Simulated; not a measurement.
# B₂H₇NSi: single points with varied inputs, part 2 of 2

Gaussian basis; the settings change from run to run. The steps go on from the part before.

**7. BLYP/6-31G**

Set apart from the defaults: atoms shaken by 0.08 Å, a point charge of 2.00 e beside it, D4 dispersion.

File in.yaml:

```yaml
crystal:
  periodic: [false, false, false]
  atoms:
    - {symbol: B, position_ang: [-0.328002, 1.473208, 0.066253]}
    - {symbol: B, position_ang: [-0.420365, 0.254927, -1.053691]}
    - {symbol: Si, position_ang: [0.909782, -0.112416, 0.747082]}
    - {symbol: N, position_ang: [-0.510274, -0.995843, -0.260083]}
    - {symbol: H, position_ang: [0.124179, 2.380959, -0.081633]}
    - {symbol: H, position_ang: [-0.895346, 1.136748, 1.059111]}
    - {symbol: H, position_ang: [0.102805, 0.170803, -2.112206]}
    - {symbol: H, position_ang: [2.035386, -0.843626, 0.295512]}
    - {symbol: H, position_ang: [0.767971, -0.486246, 2.034565]}
    - {symbol: H, position_ang: [-0.286623, -2.024484, -0.706229]}
    - {symbol: H, position_ang: [-1.251238, -1.176133, 0.225123]}
basis:
  gaussian: {orbitals: 6-31G, point_charges: [{charge: 2.00, position_ang: [4.930, -0.996, 0.712]}]}
hamiltonian: {xc: {name: BLYP}, dispersion: d4}
```

Run with:

```sh
$ dft run in.yaml --threads 2 --pin off --events-out ev --progress --plain --max-ram 4352MiB
```

Output:

```text
Functional definition: BLYP
  name "BLYP"
  cite "Becke, Phys. Rev. A 38, 3098 (1988) doi:10.1103/PhysRevA.38.3098"
  cite "Lee, Yang & Parr, Phys. Rev. B 37, 785 (1988) doi:10.1103/PhysRevB.37.785"
  parameter beta = 0.0042
  parameter a = 0.04918
  parameter b = 0.132
  parameter c = 0.2533
  parameter d = 0.349
  exchange = b88_x(beta = beta)
  correlation = lyp_c(a = a, b = b, c = c, d = d)
748 factors; integrals over basis functions are off by at most 1.9e-4 eV
mean field evaluation 1: about -10819.7849 eV, gradient 5.8e1 eV
mean field evaluation 2: about -10802.2651 eV, gradient 9.6e1 eV
mean field evaluation 4: about -10828.3253 eV, gradient 6.4e0 eV
mean field evaluation 8: about -10828.4708 eV, gradient 3.0e-1 eV
mean field evaluation 16: about -10828.4712 eV, gradient 5.8e-5 eV
mean field -10828.47122948 eV, -397.9389778819 hartree, gradient 5.8e-5 eV, S^2 0.000000; 0 other end points of the search recorded, 0 dependent functions left out
reference -10828.47154492 eV, -397.9389894742 hartree; 19, 19 occupied and 35, 35 virtual orbitals, 748 factors
Total energy: -10828.97912337 eV, -397.9576426380 hartree
```

It took 0.95 s on 2 threads of Arm Neoverse V1, shared host.

**8. wB97M-V/def2-SVP**

File in.yaml:

```yaml
crystal:
  periodic: [false, false, false]
  atoms:
    - {symbol: B, position_ang: [-0.250584, 1.458214, 0.095522]}
    - {symbol: B, position_ang: [-0.369232, 0.299638, -1.040171]}
    - {symbol: Si, position_ang: [0.831152, -0.177520, 0.684305]}
    - {symbol: N, position_ang: [-0.520576, -1.072032, -0.323287]}
    - {symbol: H, position_ang: [0.162233, 2.567270, -0.071121]}
    - {symbol: H, position_ang: [-0.889859, 1.254058, 1.119984]}
    - {symbol: H, position_ang: [0.073615, 0.194441, -2.148325]}
    - {symbol: H, position_ang: [2.063669, -0.855048, 0.188899]}
    - {symbol: H, position_ang: [0.642145, -0.624802, 2.086462]}
    - {symbol: H, position_ang: [-0.328546, -1.930537, -0.823419]}
    - {symbol: H, position_ang: [-1.348617, -1.170581, 0.251649]}
basis:
  gaussian: {orbitals: def2-SVP}
hamiltonian: {xc: {name: wB97M-V}}
output: {forces: true}
```

The command is unchanged.

Output (excerpt; [...] marks lines left out):

```text
Functional definition: wB97M-V
  name "wB97M-V"
  cite "Mardirossian & Head-Gordon, J. Chem. Phys. 144, 214110 (2016) doi:10.1063/1.4952647"
  cite "Becke, J. Chem. Phys. 107, 8554 (1997) doi:10.1063/1.475007"
  cite "Vydrov & Van Voorhis, J. Chem. Phys. 133, 244103 (2010) doi:10.1063/1.3521275"
  # Of w^i u^j: cxij and so on, Table III.
[...]
  gx(w, u) = 1 - cx + cx01*u + cx10*w
  gss(w, u) = css00 + css04*u^4 + css10*w + css20*w^2 + css43*w^4*u^3
  gos(w, u) = cos00 + cos10*w + (cos20 + cos21*u)*w^2 + (cos60 + cos61*u)*w^6
[...]
      + integral(e_c_pw_mod_opposite_spin*gos(b97_w_opposite, b97_u_opposite)) + vv10(b, c)
957 factors; integrals over basis functions are off by at most 1.3e-3 eV
334 factors; integrals over basis functions are off by at most 8.9e-6 eV
[...]
Atom 1 at    -0.369232     0.299638    -1.040171 Å, force    -0.169490     0.049899    -0.048465 eV/Å
Atom 2 at     0.831152    -0.177520     0.684305 Å, force     0.379176     0.087008     0.259947 eV/Å
Atom 3 at    -0.520576    -1.072032    -0.323287 Å, force     0.038398     0.036285    -0.091509 eV/Å
Atom 4 at     0.162233     2.567270    -0.071121 Å, force     0.092881     0.190621    -0.038872 eV/Å
Atom 5 at    -0.889859     1.254058     1.119984 Å, force    -0.112549    -0.031660     0.086736 eV/Å
Atom 6 at     0.073615     0.194441    -2.148325 Å, force     0.080519    -0.016955    -0.174987 eV/Å
Atom 7 at     2.063669    -0.855048     0.188899 Å, force    -0.000067    -0.012655     0.000762 eV/Å
Atom 8 at     0.642145    -0.624802     2.086462 Å, force     0.001535    -0.010707     0.003622 eV/Å
Atom 9 at    -0.328546    -1.930537    -0.823419 Å, force     0.017686    -0.275698    -0.169785 eV/Å
Atom 10 at    -1.348617    -1.170581     0.251649 Å, force    -0.286406    -0.035192     0.156078 eV/Å
Dipole moment:    -0.132048    -0.988004     0.039327 e Å
```

It took 8 s on 2 threads of Arm Neoverse V1, shared host; peak memory 0.26 GiB.

Largest force 0.468 eV/Å, dipole 4.79 D.

**9. r2SCAN50/def2-TZVP**

This run has atoms shaken by 0.15 Å, density fitting with def2-universal-jkfit, D3(BJ) with three-body dispersion.

File in.yaml:

```yaml
crystal:
  periodic: [false, false, false]
  atoms:
    - {symbol: B, position_ang: [-0.178818, 1.419093, -0.298536]}
    - {symbol: B, position_ang: [-0.367548, 0.339459, -0.897501]}
    - {symbol: Si, position_ang: [0.769259, -0.147351, 0.528864]}
    - {symbol: N, position_ang: [-0.612242, -1.048712, -0.362621]}
    - {symbol: H, position_ang: [0.166188, 2.562984, 0.115704]}
    - {symbol: H, position_ang: [-1.110314, 1.283428, 1.230257]}
    - {symbol: H, position_ang: [0.140308, 0.370441, -2.331654]}
    - {symbol: H, position_ang: [2.353361, -0.580217, 0.385601]}
    - {symbol: H, position_ang: [1.001259, -0.437498, 2.043465]}
    - {symbol: H, position_ang: [-0.377576, -2.030826, -0.882673]}
    - {symbol: H, position_ang: [-1.281218, -1.229407, 0.288261]}
basis:
  gaussian: {orbitals: def2-TZVP, fitting: {mean_field: def2-universal-jkfit}}
hamiltonian: {xc: {name: r2SCAN50}, dispersion: d3bjatm}
```

The command is unchanged.

Output (excerpt; [...] marks lines left out):

```text
Functional definition: r2SCAN50
  name "r2SCAN50"
  cite "Bursch, Neugebauer, Ehlert & Grimme, J. Chem. Phys. 156, 134105 (2022) doi:10.1063/5.0086040"
  cite "Furness, Kaplan, Ning, Perdew & Sun, J. Phys. Chem. Lett. 11, 8208 (2020) doi:10.1021/acs.jpclett.0c02405"
  cite "Furness, Kaplan, Ning, Perdew & Sun, J. Phys. Chem. Lett. 11, 9248 (2020) doi:10.1021/acs.jpclett.0c03077"
  parent r2scan
[...]
481 factors; integrals over basis functions are off by at most 7.6e-1 eV
[...]
mean field -10825.20927545 eV, -397.8191032824 hartree, gradient 6.8e-6 eV, S^2 0.000000; 0 other end points of the search recorded, 0 dependent functions left out
reference -10825.20928411 eV, -397.8191036008 hartree; 19, 19 occupied and 153, 153 virtual orbitals, 481 factors
Total energy: -10825.30155574 eV, -397.8224945205 hartree
```

It took 4.5 s on 2 threads of Arm Neoverse V1, shared host.

**10. revPBE0/6-31G**

File in.yaml:

```yaml
crystal:
  periodic: [false, false, false]
  atoms:
    - {symbol: B, position_ang: [-0.250584, 1.458214, 0.095522]}
    - {symbol: B, position_ang: [-0.369232, 0.299638, -1.040171]}
    - {symbol: Si, position_ang: [0.831152, -0.177520, 0.684305]}
    - {symbol: N, position_ang: [-0.520576, -1.072032, -0.323287]}
    - {symbol: H, position_ang: [0.162233, 2.567270, -0.071121]}
    - {symbol: H, position_ang: [-0.889859, 1.254058, 1.119984]}
    - {symbol: H, position_ang: [0.073615, 0.194441, -2.148325]}
    - {symbol: H, position_ang: [2.063669, -0.855048, 0.188899]}
    - {symbol: H, position_ang: [0.642145, -0.624802, 2.086462]}
    - {symbol: H, position_ang: [-0.328546, -1.930537, -0.823419]}
    - {symbol: H, position_ang: [-1.348617, -1.170581, 0.251649]}
basis:
  gaussian: {orbitals: 6-31G}
hamiltonian: {xc: {name: revPBE0}}
output: {forces: true}
```

Same command.

Output (excerpt; [...] marks lines left out):

```text
Functional definition: revPBE0
  name "revPBE0"
  cite "Zhang & Yang, Phys. Rev. Lett. 80, 890 (1998) doi:10.1103/PhysRevLett.80.890"
  cite "Adamo & Barone, J. Chem. Phys. 110, 6158 (1999) doi:10.1063/1.478522"
  cite "Perdew, Burke & Ernzerhof, Phys. Rev. Lett. 77, 3865 (1996) doi:10.1103/PhysRevLett.77.3865"
[...]
748 factors; integrals over basis functions are off by at most 2.1e-4 eV
[...]
mean field -10828.87626593 eV, -397.9538626970 hartree, gradient 1.9e-5 eV, S^2 0.000000; 0 other end points of the search recorded, 0 dependent functions left out
[...]
reference -10828.87629722 eV, -397.9538638470 hartree; 19, 19 occupied and 35, 35 virtual orbitals, 748 factors
Total energy: -10828.87629722 eV, -397.9538638470 hartree
Atom 0 at    -0.250584     1.458214     0.095522 Å, force    -0.317762     0.403423     0.186156 eV/Å
Atom 1 at    -0.369232     0.299638    -1.040171 Å, force    -0.257686     0.429113    -0.825203 eV/Å
Atom 2 at     0.831152    -0.177520     0.684305 Å, force     1.503855     0.066662     0.768615 eV/Å
Atom 3 at    -0.520576    -1.072032    -0.323287 Å, force    -0.654590    -0.737547    -0.188984 eV/Å
Atom 4 at     0.162233     2.567270    -0.071121 Å, force     0.009417     0.003753    -0.019230 eV/Å
Atom 5 at    -0.889859     1.254058     1.119984 Å, force    -0.335317     0.309580    -0.045211 eV/Å
Atom 6 at     0.073615     0.194441    -2.148325 Å, force    -0.000667     0.009004    -0.048619 eV/Å
Atom 7 at     2.063669    -0.855048     0.188899 Å, force     0.280837    -0.216608    -0.097845 eV/Å
Atom 8 at     0.642145    -0.624802     2.086462 Å, force    -0.039525    -0.114846     0.322898 eV/Å
Atom 9 at    -0.328546    -1.930537    -0.823419 Å, force     0.035065    -0.111936    -0.113800 eV/Å
Atom 10 at    -1.348617    -1.170581     0.251649 Å, force    -0.223628    -0.040598     0.061222 eV/Å
Dipole moment:    -0.145394    -1.009474     0.028735 e Å
```

It took 1.5 s on 2 threads of Arm Neoverse V1, shared host.

Largest force 1.690 eV/Å, dipole 4.90 D.

**11. All runs side by side**

```
                level  charge  multiplicity              geometry  functions  energy (eV)    time
       MP2/def2-mTZVP       0             1               relaxed        100   -10811.937   2.3 s
        r2SCAN0/6-31G       0             1               relaxed         54   -10828.468   2.8 s
     BLYP/aug-pcseg-2       1             2               relaxed        349   -10825.751    20 s
PBE-QIDH/ANO-RCC-VTZP       1             2               relaxed        222   -10834.509    19 s
          RPA/cc-pVDZ       0             1               relaxed         95   -10817.922   4.8 s
           BLYP/6-31G       0             1  shaken, point charge         54   -10828.979  0.95 s
     wB97M-V/def2-SVP       0             1               relaxed         95   -10826.607     8 s
   r2SCAN50/def2-TZVP       0             1                shaken        172   -10825.302   4.5 s
        revPBE0/6-31G       0             1               relaxed         54   -10828.876   1.5 s
```

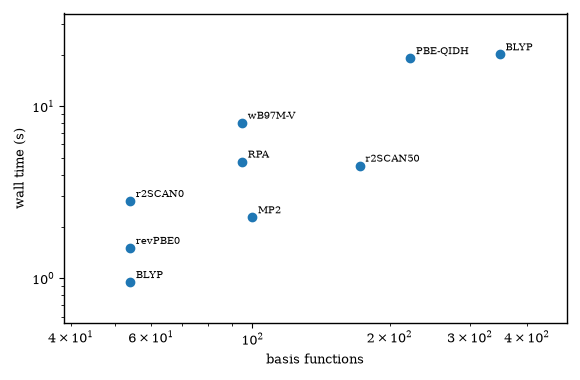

Wall time against the number of basis functions (shared host).

**12. What came out**

This closing draws on all 2 parts.

| quantity | value |
| --- | --- |
| runs | 9 |
| quickest | BLYP/6-31G, 0.95 s |
| slowest | BLYP/aug-pcseg-2, 20 s |
| spread of total energies, same state and geometry | 16.9 eV |
| dipole, same state and geometry | 4.79 to 4.95 D |

**Reading.** Run time spans a factor of 21, from BLYP/6-31G to BLYP/aug-pcseg-2. The jobs differ in tasks and options as well as level. Total energies at one charge and spin differ by 17 eV between levels, so only differences within one level mean anything. At the PBE0-D4/def2-TZVP geometry and in the same state, runs without warnings or point charges leave forces up to 1.69 eV/Å (revPBE0/6-31G). At that geometry and state the dipole changes by 3 % between the lowest and highest value.
